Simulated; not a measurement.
# InO2 (doublet): wB97M-V, B2PLYP over a scan of the distance In1–O2, def2-SVP, part 3 of 3

Gaussian basis; def2-SVP, all electrons in the functionals, frozen cores in the correlation of double hybrids and RPA.

### 16 B2PLYP, 2.088 Å

The input, in.yaml:

```yaml
crystal:
  periodic: [false, false, false]
  atoms:
    - {symbol: In, position_ang: [0.000000, 0.000000, -0.075218]}
    - {symbol: O, position_ang: [0.000000, 0.000000, 2.012782]}
    - {symbol: O, position_ang: [0.000000, 0.000000, -1.937563]}
basis:
  gaussian: {orbitals: def2-SVP}
magnetization: {spin_polarized: true, initial_magnetization: 1}
hamiltonian: {xc: {name: B2PLYP}}
correlation: {electrons: outside_noble_gas}
```

Command:

```sh
> dft run in.yaml --threads 1 --pin off --events-out ev --progress --plain --max-ram 2393MiB
```

Output, cut to the lines that bear on the results:

```text
Functional definition: B2PLYP
  name "B2PLYP"
  cite "Grimme, J. Chem. Phys. 124, 034108 (2006) doi:10.1063/1.2148954"
  cite "Becke, Phys. Rev. A 38, 3098 (1988) doi:10.1103/PhysRevA.38.3098"
  cite "Lee, Yang & Parr, Phys. Rev. B 37, 785 (1988) doi:10.1103/PhysRevB.37.785"
[...]
591 factors; integrals over basis functions are off by at most 2.4e-4 eV
[...]
mean field -9245.58647439 eV, -339.7690360503 hartree, gradient 6.8e-6 eV, S^2 0.830659; 6 other end points of the search recorded, 0 dependent functions left out
11 core orbitals not correlated, not the lowest: weight in the atoms' cores, before any rotation towards them, 0.571 or more for the frozen orbitals, at most 0.389 for the correlated occupied ones
reference -9245.58660617 eV, -339.7690408930 hartree; 8, 7 occupied and 35, 36 virtual orbitals, 591 factors
second order -14.40564969 eV of doubles, -0.00000000 eV of singles
Total energy: -9249.47613159 eV, -339.9119783157 hartree
```

It took 6 s on 1 thread of Intel Xeon Platinum 8375C at 2.90GHz, shared host.

From the report: ⟨S²⟩ of the determinant 0.831 (pure doublet: 0.75).

From 1.862 Å: -2.2 kcal/mol.

### 17 B2PLYP, 2.311 Å

The input, in.yaml:

```yaml
crystal:
  periodic: [false, false, false]
  atoms:
    - {symbol: In, position_ang: [0.000000, 0.000000, 0.149552]}
    - {symbol: O, position_ang: [0.000000, 0.000000, -2.161448]}
    - {symbol: O, position_ang: [0.000000, 0.000000, 2.011897]}
basis:
  gaussian: {orbitals: def2-SVP}
magnetization: {spin_polarized: true, initial_magnetization: 1}
hamiltonian: {xc: {name: B2PLYP}}
correlation: {electrons: outside_noble_gas}
```

Launched as before.

Output, cut to the lines that bear on the results:

```text
Functional definition: B2PLYP
  name "B2PLYP"
  cite "Grimme, J. Chem. Phys. 124, 034108 (2006) doi:10.1063/1.2148954"
  cite "Becke, Phys. Rev. A 38, 3098 (1988) doi:10.1103/PhysRevA.38.3098"
  cite "Lee, Yang & Parr, Phys. Rev. B 37, 785 (1988) doi:10.1103/PhysRevB.37.785"
[...]
591 factors; integrals over basis functions are off by at most 2.4e-4 eV
[...]
mean field -9245.20862580 eV, -339.7551503708 hartree, gradient 2.0e-6 eV, S^2 1.173167; 5 other end points of the search recorded, 0 dependent functions left out
11 core orbitals not correlated, not the lowest: weight in the atoms' cores, before any rotation towards them, 0.581 or more for the frozen orbitals, at most 0.378 for the correlated occupied ones
reference -9245.20875553 eV, -339.7551551382 hartree; 8, 7 occupied and 35, 36 virtual orbitals, 591 factors
second order -13.16137274 eV of doubles, -0.00000000 eV of singles
Total energy: -9248.76232617 eV, -339.8857464505 hartree
```

Wall time 5.5 s (1 thread of Intel Xeon Platinum 8375C at 2.90GHz, shared host).

From the report: ⟨S²⟩ of the determinant 1.173 (pure doublet: 0.75).

From 1.862 Å: +14.3 kcal/mol.

### 18 B2PLYP, 2.607 Å

The input, in.yaml:

```yaml
crystal:
  periodic: [false, false, false]
  atoms:
    - {symbol: In, position_ang: [0.000000, 0.000000, 0.248218]}
    - {symbol: O, position_ang: [0.000000, 0.000000, -2.358782]}
    - {symbol: O, position_ang: [0.000000, 0.000000, 2.110563]}
basis:
  gaussian: {orbitals: def2-SVP}
magnetization: {spin_polarized: true, initial_magnetization: 1}
hamiltonian: {xc: {name: B2PLYP}}
correlation: {electrons: outside_noble_gas}
```

The command is unchanged.

Output, cut to the lines that bear on the results:

```text
Functional definition: B2PLYP
  name "B2PLYP"
  cite "Grimme, J. Chem. Phys. 124, 034108 (2006) doi:10.1063/1.2148954"
  cite "Becke, Phys. Rev. A 38, 3098 (1988) doi:10.1103/PhysRevA.38.3098"
  cite "Lee, Yang & Parr, Phys. Rev. B 37, 785 (1988) doi:10.1103/PhysRevB.37.785"
[...]
591 factors; integrals over basis functions are off by at most 2.9e-4 eV
[...]
mean field -9244.79902886 eV, -339.7400979607 hartree, gradient 4.3e-6 eV, S^2 1.531807; 12 other end points of the search recorded, 0 dependent functions left out
11 core orbitals not correlated, not the lowest: weight in the atoms' cores, before any rotation towards them, 0.611 or more for the frozen orbitals, at most 0.378 for the correlated occupied ones
reference -9244.79915989 eV, -339.7401027759 hartree; 8, 7 occupied and 35, 36 virtual orbitals, 591 factors
second order -11.67650841 eV of doubles, -0.00000000 eV of singles
Total energy: -9247.95181716 eV, -339.8559607936 hartree
```

It took 17 s on 1 thread of Intel Xeon Platinum 8375C at 2.90GHz, shared host.

From the report: ⟨S²⟩ of the determinant 1.532 (pure doublet: 0.75). The determinant is far from a pure spin state, so its energy mixes those of several spin states (harmless only where they are near-degenerate, as at dissociation).

From 1.862 Å: +33.0 kcal/mol.

### 19 B2PLYP, 2.960 Å

The input, in.yaml:

```yaml
crystal:
  periodic: [false, false, false]
  atoms:
    - {symbol: In, position_ang: [0.000000, 0.000000, 0.365885]}
    - {symbol: O, position_ang: [0.000000, 0.000000, -2.594115]}
    - {symbol: O, position_ang: [0.000000, 0.000000, 2.228230]}
basis:
  gaussian: {orbitals: def2-SVP}
magnetization: {spin_polarized: true, initial_magnetization: 1}
hamiltonian: {xc: {name: B2PLYP}}
correlation: {electrons: outside_noble_gas}
```

Launched as before.

Output, cut to the lines that bear on the results:

```text
Functional definition: B2PLYP
  name "B2PLYP"
  cite "Grimme, J. Chem. Phys. 124, 034108 (2006) doi:10.1063/1.2148954"
  cite "Becke, Phys. Rev. A 38, 3098 (1988) doi:10.1103/PhysRevA.38.3098"
  cite "Lee, Yang & Parr, Phys. Rev. B 37, 785 (1988) doi:10.1103/PhysRevB.37.785"
[...]
591 factors; integrals over basis functions are off by at most 3.2e-4 eV
[...]
mean field -9244.57467448 eV, -339.7318530895 hartree, gradient 2.3e-6 eV, S^2 1.692725; 8 other end points of the search recorded, 0 dependent functions left out
11 core orbitals not correlated, not the lowest: weight in the atoms' cores, before any rotation towards them, 0.630 or more for the frozen orbitals, at most 0.364 for the correlated occupied ones
reference -9244.57480605 eV, -339.7318579246 hartree; 8, 7 occupied and 35, 36 virtual orbitals, 591 factors
second order -10.87738055 eV of doubles, -0.00000000 eV of singles
Total energy: -9247.51169880 eV, -339.8397867424 hartree
```

It took 11 s on 1 thread of Intel Xeon Platinum 8375C at 2.90GHz, shared host.

From the report: ⟨S²⟩ of the determinant 1.693 (pure doublet: 0.75). The determinant is far from a pure spin state, so its energy mixes those of several spin states (harmless only where they are near-degenerate, as at dissociation).

From 1.862 Å: +43.1 kcal/mol.

### 20 B2PLYP, 3.379 Å

The input, in.yaml:

```yaml
crystal:
  periodic: [false, false, false]
  atoms:
    - {symbol: In, position_ang: [0.000000, 0.000000, 0.505552]}
    - {symbol: O, position_ang: [0.000000, 0.000000, -2.873448]}
    - {symbol: O, position_ang: [0.000000, 0.000000, 2.367897]}
basis:
  gaussian: {orbitals: def2-SVP}
magnetization: {spin_polarized: true, initial_magnetization: 1}
hamiltonian: {xc: {name: B2PLYP}}
correlation: {electrons: outside_noble_gas}
```

Launched as before.

Output, cut to the lines that bear on the results:

```text
Functional definition: B2PLYP
  name "B2PLYP"
  cite "Grimme, J. Chem. Phys. 124, 034108 (2006) doi:10.1063/1.2148954"
  cite "Becke, Phys. Rev. A 38, 3098 (1988) doi:10.1103/PhysRevA.38.3098"
  cite "Lee, Yang & Parr, Phys. Rev. B 37, 785 (1988) doi:10.1103/PhysRevB.37.785"
[...]
591 factors; integrals over basis functions are off by at most 2.6e-4 eV
[...]
mean field -9244.47015195 eV, -339.7280119573 hartree, gradient 2.2e-6 eV, S^2 1.752426; 13 other end points of the search recorded, 0 dependent functions left out
11 core orbitals not correlated, not the lowest: weight in the atoms' cores, before any rotation towards them, 0.639 or more for the frozen orbitals, at most 0.355 for the correlated occupied ones
reference -9244.47028197 eV, -339.7280167355 hartree; 8, 7 occupied and 35, 36 virtual orbitals, 591 factors
second order -10.53596603 eV of doubles, -0.00000000 eV of singles
Total energy: -9247.31499280 eV, -339.8325579302 hartree
```

Wall time 23 s (1 thread of Intel Xeon Platinum 8375C at 2.90GHz, shared host).

From the report: ⟨S²⟩ of the determinant 1.752 (pure doublet: 0.75). The determinant is far from a pure spin state, so its energy mixes those of several spin states (harmless only where they are near-degenerate, as at dissociation).

From 1.862 Å: +47.7 kcal/mol.

### 21 B2PLYP, 4.047 Å

The input, in.yaml:

```yaml
crystal:
  periodic: [false, false, false]
  atoms:
    - {symbol: In, position_ang: [0.000000, 0.000000, 0.728218]}
    - {symbol: O, position_ang: [0.000000, 0.000000, -3.318782]}
    - {symbol: O, position_ang: [0.000000, 0.000000, 2.590563]}
basis:
  gaussian: {orbitals: def2-SVP}
magnetization: {spin_polarized: true, initial_magnetization: 1}
hamiltonian: {xc: {name: B2PLYP}}
correlation: {electrons: outside_noble_gas}
```

The command is unchanged.

Output, cut to the lines that bear on the results:

```text
Functional definition: B2PLYP
  name "B2PLYP"
  cite "Grimme, J. Chem. Phys. 124, 034108 (2006) doi:10.1063/1.2148954"
  cite "Becke, Phys. Rev. A 38, 3098 (1988) doi:10.1103/PhysRevA.38.3098"
  cite "Lee, Yang & Parr, Phys. Rev. B 37, 785 (1988) doi:10.1103/PhysRevB.37.785"
[...]
591 factors; integrals over basis functions are off by at most 3.4e-4 eV
[...]
mean field -9244.42650391 eV, -339.7264079213 hartree, gradient 4.1e-9 eV, S^2 1.777129; 10 other end points of the search recorded, 0 dependent functions left out
11 core orbitals not correlated, not the lowest: weight in the atoms' cores, before any rotation towards them, 0.646 or more for the frozen orbitals, at most 0.349 for the correlated occupied ones
reference -9244.42664135 eV, -339.7264129720 hartree; 8, 7 occupied and 35, 36 virtual orbitals, 591 factors
second order -10.41407952 eV of doubles, -0.00000000 eV of singles
Total energy: -9247.23844282 eV, -339.8297447702 hartree
```

Run time: 38 s. Hardware: 1 thread of Intel Xeon Platinum 8375C at 2.90GHz, shared host.

From the report: ⟨S²⟩ of the determinant 1.777 (pure doublet: 0.75). The determinant is far from a pure spin state, so its energy mixes those of several spin states (harmless only where they are near-degenerate, as at dissociation).

From 1.862 Å: +49.4 kcal/mol.

### 22 B2PLYP, 4.953 Å

The input, in.yaml:

```yaml
crystal:
  periodic: [false, false, false]
  atoms:
    - {symbol: In, position_ang: [0.000000, 0.000000, 1.030218]}
    - {symbol: O, position_ang: [0.000000, 0.000000, -3.922782]}
    - {symbol: O, position_ang: [0.000000, 0.000000, 2.892563]}
basis:
  gaussian: {orbitals: def2-SVP}
magnetization: {spin_polarized: true, initial_magnetization: 1}
hamiltonian: {xc: {name: B2PLYP}}
correlation: {electrons: outside_noble_gas}
```

Launched as before.

Output, cut to the lines that bear on the results:

```text
Functional definition: B2PLYP
  name "B2PLYP"
  cite "Grimme, J. Chem. Phys. 124, 034108 (2006) doi:10.1063/1.2148954"
  cite "Becke, Phys. Rev. A 38, 3098 (1988) doi:10.1103/PhysRevA.38.3098"
  cite "Lee, Yang & Parr, Phys. Rev. B 37, 785 (1988) doi:10.1103/PhysRevB.37.785"
[...]
591 factors; integrals over basis functions are off by at most 5.0e-4 eV
[...]
mean field -9244.41063147 eV, -339.7258246201 hartree, gradient 1.6e-6 eV, S^2 1.777299; 10 other end points of the search recorded, 0 dependent functions left out
11 core orbitals not correlated, not the lowest: weight in the atoms' cores, before any rotation towards them, 0.645 or more for the frozen orbitals, at most 0.350 for the correlated occupied ones
reference -9244.41077366 eV, -339.7258298452 hartree; 8, 7 occupied and 35, 36 virtual orbitals, 591 factors
second order -10.38347787 eV of doubles, -0.00000000 eV of singles
Total energy: -9247.21431268 eV, -339.8288580041 hartree
```

Wall time 24 s (1 thread of Intel Xeon Platinum 8375C at 2.90GHz, shared host).

From the report: ⟨S²⟩ of the determinant 1.777 (pure doublet: 0.75). The determinant is far from a pure spin state, so its energy mixes those of several spin states (harmless only where they are near-degenerate, as at dissociation).

From 1.862 Å: +50.0 kcal/mol.

### 23 B2PLYP, 6.468 Å

The input, in.yaml:

```yaml
crystal:
  periodic: [false, false, false]
  atoms:
    - {symbol: In, position_ang: [0.000000, 0.000000, -1.535218]}
    - {symbol: O, position_ang: [0.000000, 0.000000, 4.932782]}
    - {symbol: O, position_ang: [0.000000, 0.000000, -3.397563]}
basis:
  gaussian: {orbitals: def2-SVP}
magnetization: {spin_polarized: true, initial_magnetization: 1}
hamiltonian: {xc: {name: B2PLYP}}
correlation: {electrons: outside_noble_gas}
```

The command is unchanged.

Output, cut to the lines that bear on the results:

```text
Functional definition: B2PLYP
  name "B2PLYP"
  cite "Grimme, J. Chem. Phys. 124, 034108 (2006) doi:10.1063/1.2148954"
  cite "Becke, Phys. Rev. A 38, 3098 (1988) doi:10.1103/PhysRevA.38.3098"
  cite "Lee, Yang & Parr, Phys. Rev. B 37, 785 (1988) doi:10.1103/PhysRevB.37.785"
[...]
591 factors; integrals over basis functions are off by at most 2.5e-4 eV
[...]
mean field -9244.39741360 eV, -339.7253388721 hartree, gradient 7.1e-6 eV, S^2 1.777231; 10 other end points of the search recorded, 0 dependent functions left out
11 core orbitals not correlated, not the lowest: weight in the atoms' cores, before any rotation towards them, 0.645 or more for the frozen orbitals, at most 0.350 for the correlated occupied ones
reference -9244.39756281 eV, -339.7253443557 hartree; 8, 7 occupied and 35, 36 virtual orbitals, 591 factors
second order -10.37228201 eV of doubles, -0.00000000 eV of singles
Total energy: -9247.19807896 eV, -339.8282614257 hartree
```

Run time: 29 s. Hardware: 1 thread of Intel Xeon Platinum 8375C at 2.90GHz, shared host.

From the report: ⟨S²⟩ of the determinant 1.777 (pure doublet: 0.75). The determinant is far from a pure spin state, so its energy mixes those of several spin states (harmless only where they are near-degenerate, as at dissociation).

From 1.862 Å: +50.4 kcal/mol.

### 24 The comparison

No level is safe as a reference over these points; UCCSD(T) serves as a yardstick only. It comes from earlier runs at the same points. Energies in kcal/mol, counted from 1.862 Å; blanks weren't run or aren't comparable.

```csv
level,1.520 Å,1.699 Å,1.862 Å,2.088 Å,2.311 Å,2.607 Å,2.960 Å,3.379 Å,4.047 Å,4.953 Å,6.468 Å
UCCSD(T),86.2,16.3,0.0,-3.3,7.4,25.3,36.3,39.8,40.5,40.9,41.2
wB97M-V,68.7,8.8,0.0,-2.6,9.5,27.3,38.5,43.8,46.0,46.8,47.3
B2PLYP,78.1,12.8,0.0,-2.2,14.3,33.0,43.1,47.7,49.4,50.0,50.4
```

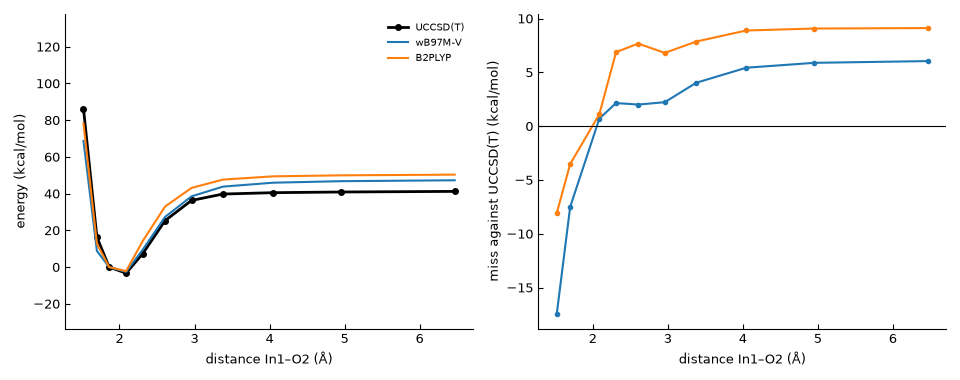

Left: the curves (the axis may cut off levels that run far away). Right: misses against UCCSD(T), in the same colours.

Largest miss and mean time a point (UCCSD(T) took 57 s a point; shared hosts):

```csv
level,largest miss (kcal/mol),where,time a point
wB97M-V,-17.5,1.520 Å,37 s
B2PLYP,+9.1,6.468 Å,15 s
```

### 25 What came out

The summary covers parts 1 to 3.

| quantity | value |
| --- | --- |
| span of the UCCSD(T) curve | 89.5 kcal/mol |
| largest miss, wB97M-V | -17.5 kcal/mol (1.520 Å) |
| largest miss, B2PLYP | +9.1 kcal/mol (6.468 Å) |

Of the functionals, B2PLYP keep the smallest largest miss at the points compared (at most 9.1 kcal/mol) and wB97M-V strays most (17.5 kcal/mol, at 1.520 Å). wB97M-V, B2PLYP clearly break the spin symmetry at some points (⟨S²⟩ up to 1.03 above the pure value), so energy there is bought with a mixed spin. Functionals and the yardstick converge differently with the basis, so part of each miss in def2-SVP is the basis. The yardstick itself may be off where one determinant is a poor start.
